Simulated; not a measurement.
# SnAs: other elements on the same sites, part 3 of 4

What happens to the structure of SnAs under Sn → Mn; Sn → Ir? Each swap replaces an element on all its sites; cell and atoms are relaxed again.

DFT PBE, scalar-relativistic, plane waves, PAW. Earlier steps stand in the parts before.

### Step 8. A loose first relaxation (AsIr)

The COD entry's cell or inner coordinates are ideal or old and differ from later refinements, so a difference from it is no clean test against experiment.

Contents of input.yaml:

```yaml
crystal:
  lattice:
    - [0.0, 2.9163001213, 2.9163001213]
    - [2.9163001213, 0.0, 2.9163001213]
    - [2.9163001213, 2.9163001213, 0.0]
  atoms:
    - { symbol: Ir, position: [0.0, 0.0, 0.0] }
    - { symbol: As, position: [0.5, 0.5, 0.5] }
basis:
  ecutwfc: 420
kpoints:
  mp_grid: { grid: [6, 6, 6] }
hamiltonian:
  xc: pbe
scf:
  occupations: { method: gaussian, width: 0.1 }
output:
  forces: true
  stress: true
  eigenvalues: true
relax:
  adjacent_minimum: "off"
  f_tol: 0.05
  max_steps: 60
  cell: { stress_tol: 0.5 }
```

Log:

```text
Warning: RAYON_NUM_THREADS=1 ignored (pool sized by the plan → 1); use --threads N
Engine: dft, x86_64-unknown-linux-gnu
Pseudopotentials: kind: paw
Pseudopotential: Ir, paw, valence charge 17, recommended cutoff 420 eV (normal), Ir.paw
Pseudopotential: As, paw, valence charge 15, recommended cutoff 420 eV (normal), As.paw
Functional definition: PBE
  parameter kappa = 0.804
  parameter beta = 0.06672455060314922
  exchange = pbe_x(kappa = kappa, mu = beta*pi^2/3)
  correlation = pbe_c(beta = beta)
Crystal: 2 atoms, lattice volume = 49.605 Å³
Basis set: ecut = 420 eV, 941 PW (Γ), exchange–correlation on 60×60×60 points (8 copies of the dense FFT grid, shifted against one another)
Bands: 20, of which v1, the nominal top of the filled ones, is band 16 counted from 1 (15 counted from 0)
Symmetry: 48 space group operations
Space group: Fm-3m (ITA 225), of the structure as read, at distance tolerance 3.7e-5 Å
k-points: 16 of 216
Non-local potential: Ir, projectors of the file, l = 0: 3, l = 1: 2, l = 2: 2, l = 3: 1
Non-local potential: As, projectors of the file, l = 0: 2, l = 1: 2, l = 2: 3, l = 3: 1
PAW form: soft (Blöchl's): semilocal exchange-correlation on the pseudo side does not see the compensation charge
PAW one-centre angular grid: Ir, 590 points (default); XC on 64 Gauss nodes
PAW one-centre angular grid: As, 590 points (default); XC on 64 Gauss nodes
Initial density: superposition of atomic densities (neutral atoms: chi_scale 0, normalization atom), corrected by the library's trained network
Initial wavefunctions: pseudopotential atomic-orbital guess
Functional: x = pbe(κ = 0.804, μ = 0.2195149727645171), c = pbe(β = 0.06672455060314922)
SCF iter   1: F=—  HF=-16789.080321 eV  |F-HF|=—  |Δ(HF+E_count)|=         —  Δρ=4.41e-3  dr2=1.04e-2  ethr=1.77e-3  ⟨swp⟩=5.1  Hψ=1267  notcnv=0
preconditioner: auto → none  [insulator: Δε(μ)=0.130 eV  Ē_g=6.413 eV  σ=0.100 eV  W_gap=0.63  n_scr=14 (ndim 8)  ℏωp=19.7 eV  f_vac=0.009  D(μ)=1.77/eV (n_scr^D=14)  ε∞_Penn≈10.5]
SCF iter   2: F=—  HF=-16789.079455 eV  |F-HF|=—  |Δ(HF+E_count)|=   8.66e-4  Δρ=2.05e-3  dr2=2.27e-3  ethr=3.24e-5  ⟨swp⟩=1.9  Hψ=528  notcnv=0
SCF iter   3: F=—  HF=-16789.079251 eV  |F-HF|=—  |Δ(HF+E_count)|=   2.04e-4  Δρ=2.62e-4  dr2=4.28e-5  ethr=7.10e-6  ⟨swp⟩=1.6  Hψ=334  notcnv=0
SCF iter   4: F=—  HF=-16789.079244 eV  |F-HF|=—  |Δ(HF+E_count)|=   6.59e-6  Δρ=5.83e-5  dr2=6.48e-7  ethr=1.34e-7  ⟨swp⟩=2.0  Hψ=500  notcnv=0
iter 5 did not close the SCF: its close was put off for the readings that it lacked (scf_convergence_deferred on its scf_iter line)
SCF iter   5: F=-16789.079246 eV  HF=-16789.079246 eV  |F-HF|=2.03e-7  |Δ(HF+E_count)|=   1.36e-6  Δρ=1.99e-5  dr2=9.14e-8  ethr=2.02e-9  ⟨swp⟩=2.0  Hψ=510  notcnv=0
SCF iter   6: F=-16789.079246 eV  HF=-16789.079246 eV  |F-HF|=4.58e-10  |Δ(HF+E_count)|=   2.53e-7  Δρ=2.35e-6  dr2=2.53e-9  ethr=2.86e-10  ⟨swp⟩=2.2  Hψ=1084  notcnv=0
SCF 1 converged in 6 iterations: F = -16789.079246 eV  dr2 = 2.53e-9
relax step   1: F+E_penalty+E_count = -16789.07924599 eV  Δ(F+E_penalty+E_count) = +0.000e0 eV  max|allowed force component| = 8.447e-30 eV/Å  Δτ_max = 0.0000 Å  P = -25.056 GPa  Ω = 49.605 Å³  (6 SCF iters, dr2 threshold 1.00e-7 eV, accepted)
Crystal: 2 atoms, lattice volume = 42.698 Å³
Basis set: ecut = 420 eV, 869 PW (Γ), exchange–correlation on 60×60×60 points (8 copies of the dense FFT grid, shifted against one another)
Initial density: handed on by an earlier stage of this run
Initial wavefunctions: those handed on with the density
iter 1 solved again at ethr=1.99e-5 eV; its pass at ethr=3.10e-3 eV (dr2=6.35e-3 eV) is discarded
SCF iter   1: F=—  HF=-16790.123588 eV  |F-HF|=—  |Δ(HF+E_count)|=         —  Δρ=5.08e-3  dr2=6.58e-3  ethr=1.99e-5  ⟨swp⟩=2.0  Hψ=1756  notcnv=0
preconditioner: auto → none  [insulator: Δε(μ)=0.107 eV  Ē_g=7.291 eV  σ=0.100 eV  W_gap=0.54  n_scr=14 (ndim 8)  ℏωp=21.3 eV  f_vac=0.000  D(μ)=0.87/eV (n_scr^D=0)  ε∞_Penn≈9.5]
SCF iter   2: F=—  HF=-16790.123626 eV  |F-HF|=—  |Δ(HF+E_count)|=   3.83e-5  Δρ=2.45e-3  dr2=1.85e-3  ethr=1.99e-5  ⟨swp⟩=1.1  Hψ=322  notcnv=0
SCF iter   3: F=—  HF=-16790.123840 eV  |F-HF|=—  |Δ(HF+E_count)|=   2.14e-4  Δρ=2.95e-4  dr2=1.64e-5  ethr=5.78e-6  ⟨swp⟩=1.4  Hψ=327  notcnv=0
SCF iter   4: F=—  HF=-16790.123853 eV  |F-HF|=—  |Δ(HF+E_count)|=   1.38e-5  Δρ=5.01e-5  dr2=9.45e-7  ethr=5.13e-8  ⟨swp⟩=2.0  Hψ=558  notcnv=0
iter 5 did not close the SCF: its close was put off for the readings that it lacked (scf_convergence_deferred on its scf_iter line)
SCF iter   5: F=-16790.123853 eV  HF=-16790.123853 eV  |F-HF|=1.71e-8  |Δ(HF+E_count)|=   5.26e-8  Δρ=1.79e-5  dr2=5.90e-8  ethr=2.95e-9  ⟨swp⟩=2.0  Hψ=475  notcnv=0
SCF iter   6: F=-16790.123853 eV  HF=-16790.123853 eV  |F-HF|=2.83e-9  |Δ(HF+E_count)|=   4.40e-8  Δρ=4.39e-6  dr2=3.61e-9  ethr=1.84e-10  ⟨swp⟩=2.2  Hψ=1072  notcnv=0
SCF 2 converged in 6 iterations: F = -16790.123853 eV  dr2 = 3.61e-9
relax step   2: F+E_penalty+E_count = -16790.12385346 eV  Δ(F+E_penalty+E_count) = -1.045e0 eV  max|allowed force component| = 1.118e-30 eV/Å  Δτ_max = 0.0000 Å  P = -22.294 GPa  Ω = 42.698 Å³  energy of the carried Pulay correction = +1.207e-3 eV  (6 SCF iters, dr2 threshold 2.00e-7 eV, accepted)
Crystal: 2 atoms, lattice volume = 36.464 Å³
Basis set: ecut = 420 eV, 725 PW (Γ), exchange–correlation on 60×60×60 points (8 copies of the dense FFT grid, shifted against one another)
iter 1 solved again at ethr=1.81e-5 eV; its pass at ethr=3.10e-3 eV (dr2=5.79e-3 eV) is discarded
SCF iter   1: F=—  HF=-16790.804911 eV  |F-HF|=—  |Δ(HF+E_count)|=         —  Δρ=5.17e-3  dr2=5.92e-3  ethr=1.81e-5  ⟨swp⟩=2.0  Hψ=1800  notcnv=0
preconditioner: auto → none  [insulator: Δε(μ)=0.207 eV  Ē_g=8.386 eV  σ=0.100 eV  W_gap=0.53  n_scr=14 (ndim 8)  ℏωp=23.0 eV  f_vac=0.000  D(μ)=0.91/eV (n_scr^D=8)  ε∞_Penn≈8.5]
SCF iter   2: F=—  HF=-16790.805820 eV  |F-HF|=—  |Δ(HF+E_count)|=   9.08e-4  Δρ=2.56e-3  dr2=1.68e-3  ethr=1.81e-5  ⟨swp⟩=1.0  Hψ=320  notcnv=0
SCF iter   3: F=—  HF=-16790.806301 eV  |F-HF|=—  |Δ(HF+E_count)|=   4.81e-4  Δρ=2.51e-4  dr2=1.98e-5  ethr=5.24e-6  ⟨swp⟩=2.1  Hψ=376  notcnv=0
SCF iter   4: F=—  HF=-16790.806291 eV  |F-HF|=—  |Δ(HF+E_count)|=   1.04e-5  Δρ=6.46e-5  dr2=7.32e-7  ethr=6.18e-8  ⟨swp⟩=2.0  Hψ=509  notcnv=0
iter 5 did not close the SCF: its close was put off for the readings that it lacked (scf_convergence_deferred on its scf_iter line)
SCF iter   5: F=-16790.806291 eV  HF=-16790.806291 eV  |F-HF|=3.29e-8  |Δ(HF+E_count)|=   6.97e-8  Δρ=1.91e-5  dr2=6.34e-8  ethr=2.29e-9  ⟨swp⟩=2.0  Hψ=493  notcnv=0
SCF iter   6: F=-16790.806291 eV  HF=-16790.806291 eV  |F-HF|=7.64e-11  |Δ(HF+E_count)|=   6.15e-9  Δρ=1.59e-6  dr2=5.28e-10  ethr=1.98e-10  ⟨swp⟩=2.1  Hψ=1125  notcnv=0
SCF 3 converged in 6 iterations: F = -16790.806291 eV  dr2 = 5.28e-10
relax step   3: F+E_penalty+E_count = -16790.80629074 eV  Δ(F+E_penalty+E_count) = -6.824e-1 eV  max|allowed force component| = 3.575e-31 eV/Å  Δτ_max = 0.0000 Å  P = -10.372 GPa  Ω = 36.464 Å³  energy of the carried Pulay correction = +2.464e-3 eV  (6 SCF iters, dr2 threshold 2.00e-7 eV, accepted)
Crystal: 2 atoms, lattice volume = 32.371 Å³
Basis set: ecut = 420 eV, 609 PW (Γ), exchange–correlation on 60×60×60 points (8 copies of the dense FFT grid, shifted against one another)
iter 1 solved again at ethr=1.21e-5 eV; its pass at ethr=3.10e-3 eV (dr2=3.88e-3 eV) is discarded
SCF iter   1: F=—  HF=-16790.851454 eV  |F-HF|=—  |Δ(HF+E_count)|=         —  Δρ=4.13e-3  dr2=3.88e-3  ethr=1.21e-5  ⟨swp⟩=2.0  Hψ=1804  notcnv=0
preconditioner: auto → none  [insulator: Δε(μ)=0.171 eV  Ē_g=9.313 eV  σ=0.100 eV  W_gap=0.72  n_scr=14 (ndim 8)  ℏωp=24.4 eV  f_vac=0.000  D(μ)=1.15/eV (n_scr^D=14)  ε∞_Penn≈7.9]
SCF iter   2: F=—  HF=-16790.852276 eV  |F-HF|=—  |Δ(HF+E_count)|=   8.23e-4  Δρ=2.12e-3  dr2=1.02e-3  ethr=1.21e-5  ⟨swp⟩=1.3  Hψ=345  notcnv=0
SCF iter   3: F=—  HF=-16790.852725 eV  |F-HF|=—  |Δ(HF+E_count)|=   4.48e-4  Δρ=2.41e-4  dr2=1.34e-5  ethr=3.20e-6  ⟨swp⟩=2.2  Hψ=440  notcnv=0
SCF iter   4: F=—  HF=-16790.852699 eV  |F-HF|=—  |Δ(HF+E_count)|=   2.59e-5  Δρ=7.39e-5  dr2=6.33e-7  ethr=4.17e-8  ⟨swp⟩=2.0  Hψ=504  notcnv=0
iter 5 did not close the SCF: its close was put off for the readings that it lacked (scf_convergence_deferred on its scf_iter line)
SCF iter   5: F=-16790.852699 eV  HF=-16790.852699 eV  |F-HF|=1.36e-8  |Δ(HF+E_count)|=   2.13e-7  Δρ=7.98e-6  dr2=1.92e-8  ethr=1.98e-9  ⟨swp⟩=2.5  Hψ=498  notcnv=0
SCF iter   6: F=-16790.852699 eV  HF=-16790.852699 eV  |F-HF|=1.75e-10  |Δ(HF+E_count)|=   3.45e-9  Δρ=1.49e-6  dr2=1.84e-10  ethr=6.01e-11  ⟨swp⟩=1.6  Hψ=960  notcnv=0
SCF 4 converged in 6 iterations: F = -16790.852699 eV  dr2 = 1.84e-10
relax step   4: F+E_penalty+E_count = -16790.85269904 eV  Δ(F+E_penalty+E_count) = -4.641e-2 eV  max|allowed force component| = 1.411e-30 eV/Å  Δτ_max = 0.0000 Å  P = +9.123 GPa  Ω = 32.371 Å³  energy of the carried Pulay correction = +3.394e-3 eV  (6 SCF iters, dr2 threshold 2.00e-7 eV, accepted)
Crystal: 2 atoms, lattice volume = 33.927 Å³
Basis set: ecut = 420 eV, 645 PW (Γ), exchange–correlation on 60×60×60 points (8 copies of the dense FFT grid, shifted against one another)
iter 1 solved again at ethr=2.32e-6 eV; its pass at ethr=3.10e-3 eV (dr2=7.41e-4 eV) is discarded
SCF iter   1: F=—  HF=-16790.894548 eV  |F-HF|=—  |Δ(HF+E_count)|=         —  Δρ=1.66e-3  dr2=7.40e-4  ethr=2.32e-6  ⟨swp⟩=1.9  Hψ=1827  notcnv=0
preconditioner: auto → none  [insulator: Δε(μ)=0.191 eV  Ē_g=8.930 eV  σ=0.100 eV  W_gap=0.70  n_scr=14 (ndim 8)  ℏωp=23.9 eV  f_vac=0.000  D(μ)=1.02/eV (n_scr^D=8)  ε∞_Penn≈8.1]
SCF iter   2: F=—  HF=-16790.894736 eV  |F-HF|=—  |Δ(HF+E_count)|=   1.88e-4  Δρ=8.62e-4  dr2=1.95e-4  ethr=2.31e-6  ⟨swp⟩=2.0  Hψ=440  notcnv=0
SCF iter   3: F=—  HF=-16790.894834 eV  |F-HF|=—  |Δ(HF+E_count)|=   9.77e-5  Δρ=1.03e-4  dr2=2.62e-6  ethr=6.10e-7  ⟨swp⟩=2.3  Hψ=447  notcnv=0
iter 4 did not close the SCF: its close was put off for the readings that it lacked (scf_convergence_deferred on its scf_iter line)
SCF iter   4: F=-16790.894830 eV  HF=-16790.894830 eV  |F-HF|=1.68e-9  |Δ(HF+E_count)|=   4.41e-6  Δρ=3.13e-5  dr2=1.34e-7  ethr=8.19e-9  ⟨swp⟩=2.1  Hψ=509  notcnv=0
iter 5 did not close the SCF: its close was put off for the readings that it lacked (scf_convergence_deferred on its scf_iter line)
SCF iter   5: F=-16790.894830 eV  HF=-16790.894830 eV  |F-HF|=2.97e-9  |Δ(HF+E_count)|=   4.53e-8  Δρ=3.38e-6  dr2=3.75e-9  ethr=4.18e-10  ⟨swp⟩=2.1  Hψ=502  notcnv=0
SCF iter   6: F=-16790.894830 eV  HF=-16790.894830 eV  |F-HF|=1.09e-11  |Δ(HF+E_count)|=  5.68e-10  Δρ=7.84e-7  dr2=6.86e-11  ethr=1.17e-11  ⟨swp⟩=1.8  Hψ=963  notcnv=0
SCF 5 converged in 6 iterations: F = -16790.894830 eV  dr2 = 6.86e-11
relax step   5: F+E_penalty+E_count = -16790.89482962 eV  Δ(F+E_penalty+E_count) = -4.213e-2 eV  max|allowed force component| = 8.973e-30 eV/Å  Δτ_max = 0.0000 Å  P = +0.036 GPa  Ω = 33.927 Å³  energy of the carried Pulay correction = +3.030e-3 eV  (6 SCF iters, dr2 threshold 2.00e-7 eV, accepted)
Basis set: ecut = 420 eV, 645 PW (Γ), exchange–correlation on 50×50×50 points (8 copies of the dense FFT grid, shifted against one another)
Initial wavefunctions: pseudopotential atomic-orbital guess (no wavefunctions were taken with the density)
iter 1 solved again at ethr=9.43e-8 eV; its pass at ethr=3.10e-3 eV (dr2=3.02e-5 eV) is discarded
SCF iter   1: F=—  HF=-16790.891139 eV  |F-HF|=—  |Δ(HF+E_count)|=         —  Δρ=7.15e-4  dr2=2.32e-5  ethr=9.43e-8  ⟨swp⟩=3.0  Hψ=2157  notcnv=0
preconditioner: auto → none  [insulator: Δε(μ)=0.190 eV  Ē_g=8.931 eV  σ=0.100 eV  W_gap=0.69  n_scr=14 (ndim 8)  ℏωp=23.9 eV  f_vac=0.000  D(μ)=1.02/eV (n_scr^D=8)  ε∞_Penn≈8.1]
SCF iter   2: F=—  HF=-16790.891146 eV  |F-HF|=—  |Δ(HF+E_count)|=   7.04e-6  Δρ=3.43e-4  dr2=4.93e-6  ethr=7.25e-8  ⟨swp⟩=2.0  Hψ=464  notcnv=0
SCF iter   3: F=—  HF=-16790.891158 eV  |F-HF|=—  |Δ(HF+E_count)|=   1.18e-5  Δρ=5.37e-5  dr2=1.15e-7  ethr=1.54e-8  ⟨swp⟩=2.0  Hψ=574  notcnv=0
SCF iter   4: F=—  HF=-16790.891154 eV  |F-HF|=—  |Δ(HF+E_count)|=   4.08e-6  Δρ=9.38e-6  dr2=8.60e-9  ethr=3.61e-10  ⟨swp⟩=2.0  Hψ=576  notcnv=0
iter 5 did not close the SCF: its close was put off for the readings that it lacked (scf_convergence_deferred on its scf_iter line)
SCF iter   5: F=-16790.891154 eV  HF=-16790.891154 eV  |F-HF|=2.51e-10  |Δ(HF+E_count)|=   7.12e-9  Δρ=1.88e-6  dr2=2.39e-10  ethr=2.69e-11  ⟨swp⟩=2.9  Hψ=548  notcnv=0
SCF iter   6: F=-16790.891154 eV  HF=-16790.891154 eV  |F-HF|=7.28e-12  |Δ(HF+E_count)|=  3.17e-10  Δρ=1.47e-7  dr2=5.45e-12  ethr=1.00e-12  ⟨swp⟩=2.1  Hψ=976  notcnv=0
SCF 6 converged in 6 iterations: F = -16790.891154 eV  dr2 = 5.45e-12
relax step   6: F+E_penalty+E_count = -16790.89115354 eV  Δ(F+E_penalty+E_count) = +3.676e-3 eV  max|allowed force component| = 1.265e-29 eV/Å  Δτ_max = 0.0000 Å  P = +0.021 GPa  Ω = 33.927 Å³  stress off target by 2.15e-2 GPa  SCF on the basis re-selected at this cell (its energy is not comparable with the rows above)  (6 SCF iters)
basis re-selected at this cell: Δ(F+E_penalty+E_count) = +3.676e-3 eV, ΔP = -0.015 GPa vs the last step (what re-selecting the basis moved, of the pressure what is left beyond the Pulay correction that the steps carried, after the strain that the cell walked since its last selection, with what the two solves' SCF thresholds leave and, on support functions, any second-order correction that the steps lacked; it is no measure of the basis error at this ecutwfc). The dense FFT grid was sized anew with the basis: this SCF ran on 25×25×25 points, the steps before it on 30×30×30, so part of this shift can come from that change (see relax.cell in the input reference). This SCF's stress stands 2.15e-2 GPa from its target on what of the cell is left free (relax.cell.stress_tol is 5.00e-1 GPa) and its largest allowed force component is 1.27e-29 eV/Å (relax.f_tol is 5.00e-2 eV/Å): within both
SCF converged after 6 iterations
Free energy (F): -16790.891154 eV
Harris-Foulkes:  -16790.891154 eV  (|F-HF|=7.28e-12)
Internal energy: -16790.886049 eV  (E = F + TS)
E sigma→0 (E₀):  -16790.888601 eV
Entropy (-TS):   -0.005104 eV (-2.552 meV/atom)
Fermi energy:    17.048036 eV
--- Per-component energies (eV) ---
  E_band       = -346.398420
  E_kinetic    = 727.654203
  E_local      = -2775.517872  (includes V_loc(G=0)·N_el)
  E_nonlocal   = -593.746074
  E_hartree    = 1339.012686
  E_xc         = -346.665445
  E_vxc        = -378.759141  (∫ρ·V_xc dr)
  E_paw        = -11061.230120  (= ΣΔE_a)
  E_vpaw       = -4.054927  (= ΣTr[D̂ρ^β])
  E_aug_tail   = 0.000072  (compensation charges beyond the density's cutoff)
  E_ewald      = -4080.393500
  E_smearing   = -0.005104  (= −TS)
  E_closure    = 0.000000  (closes the sum)
  Σ components = -16790.891154   (vs F -16790.891154, Δ=0.00e0)
--- Forces (eV/Å), atoms counted from 1 ---
  atom   1  Ir    -0.00000000    -0.00000000     0.00000000
  atom   2  As    -0.00000000     0.00000000    -0.00000000
  max |Σ_I F_I| component: 2.52e-29 eV/Å
--- Stress (GPa, compression-positive) ---
        0.021467       0.000000       0.000000
        0.000000       0.021467       0.000000
        0.000000       0.000000       0.021467
  P = ⅓ Tr σ = 0.0215 GPa (0.215 kbar)
--- Band table (eV; the first three rows and the last of 16) ---
  k-point 0: bands = ["-74.3586", "-31.2956", "-31.2956", "-31.2956", "-19.0351", "-19.0351", "-19.0178", "-19.0178", "-19.0178", "3.3159", "14.4881", "14.4881", "14.4881", "14.6783", "14.6783", "17.7396", "17.7396", "17.7396", "21.7751", "26.6476"]
  k-point 1: bands = ["-74.3585", "-31.3036", "-31.2971", "-31.2971", "-19.0332", "-19.0332", "-19.0173", "-19.0169", "-19.0169", "3.7655", "13.5639", "13.7431", "13.7431", "14.8085", "14.8085", "16.6199", "19.1270", "19.1270", "23.7139", "26.2875"]
  k-point 2: bands = ["-74.3581", "-31.3196", "-31.3001", "-31.3001", "-19.0294", "-19.0294", "-19.0162", "-19.0152", "-19.0152", "4.9704", "11.1570", "12.6957", "12.6957", "15.4820", "15.4820", "16.3526", "21.4020", "21.4020", "22.5943", "25.8155"]
  k-point 15: bands = ["-74.3577", "-31.3199", "-31.3117", "-31.3087", "-19.0346", "-19.0297", "-19.0176", "-19.0136", "-19.0118", "5.7209", "12.1855", "12.5730", "12.6768", "16.1212", "16.2767", "16.3611", "16.5068", "17.4409", "22.7061", "26.8222"]
--- Relaxed structure (5 steps of the walk, 5 accepted, 1 SCFs on fresh bases) ---
  F+E_penalty+E_count = -16790.89115354 eV   max|allowed force component| = 1.265e-29 eV/Å   (the final SCF, on the basis selected at the relaxed cell)
  cell:  # Å, volume = 33.9269 Å³
    - [3.297616877611799e-33, 2.5694385193332594, 2.5694385193332594]
    - [2.5694385193332594, 6.5602921765821465e-34, 2.5694385193332594]
    - [2.5694385193332594, 2.5694385193332594, -2.4474150210550713e-33]
  atoms:
    - { symbol: Ir, position: [1.6069777925507752e-33, -8.144955934846309e-34, -9.90602748832664e-34] }
    - { symbol: As, position: [0.49999999999999994, 0.49999999999999994, 0.49999999999999994] }
```

Wall time 3.7 s (1 thread of an x86-64 CPU, shared host); peak memory 0.38 GiB.

Step by step:

```
step  E - E(step 1) (eV/cell)  largest force component (eV/Å)  pressure (GPa)  volume (Å³)
   1                   0.0000                          0.0000          -25.06        49.61
   2                  -1.0446                          0.0000          -22.29        42.70
   3                  -1.7270                          0.0000          -10.37        36.46
   4                  -1.7735                          0.0000            9.12        32.37
   5                  -1.8156                          0.0000            0.04        33.93
   6                  -1.8119                          0.0000            0.02        33.93
```

Step 1 is the start. Step 6 repeats the geometry before it on a plane-wave basis chosen anew for that cell, so its energy need not be comparable with the rows above.

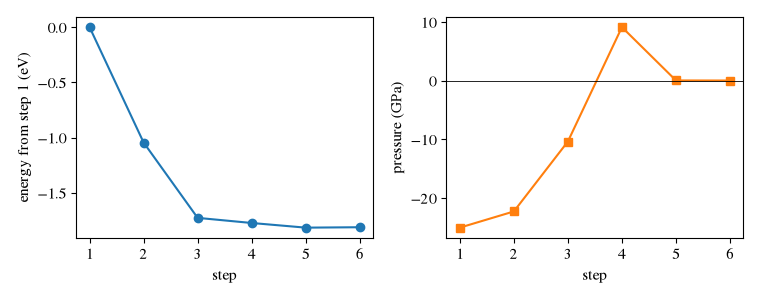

Energy and pressure along the relaxation.

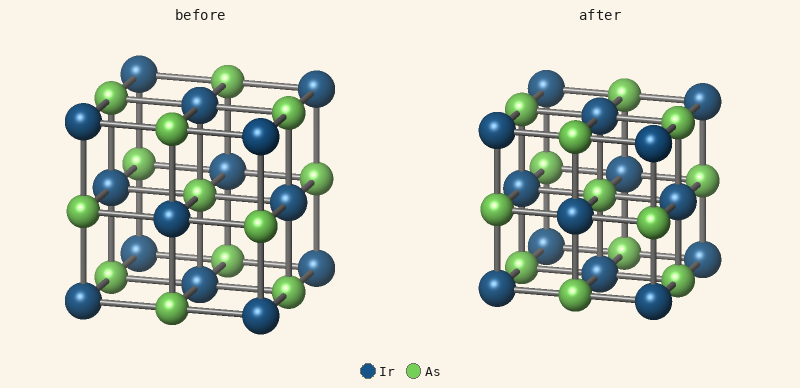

Before and after, at one scale.

Lengths and angles in the start's conventional setting:

|  | before | after | change |
| --- | --- | --- | --- |
| a (Å) | 5.833 | 5.139 | -11.9 % |
| b (Å) | 5.833 | 5.139 | -11.9 % |
| c (Å) | 5.833 | 5.139 | -11.9 % |
| volume (Å³/atom) | 24.80 | 16.96 | -31.6 % |
| shortest distance (Å) | 2.916 | 2.569 | -11.9 % |
| space group (0.01 Å) | Fm-3m | Fm-3m | same |

Forces and stress were held to the start's 48 operations: a distortion of lower symmetry was not tested.

[end of part 3 of 4]
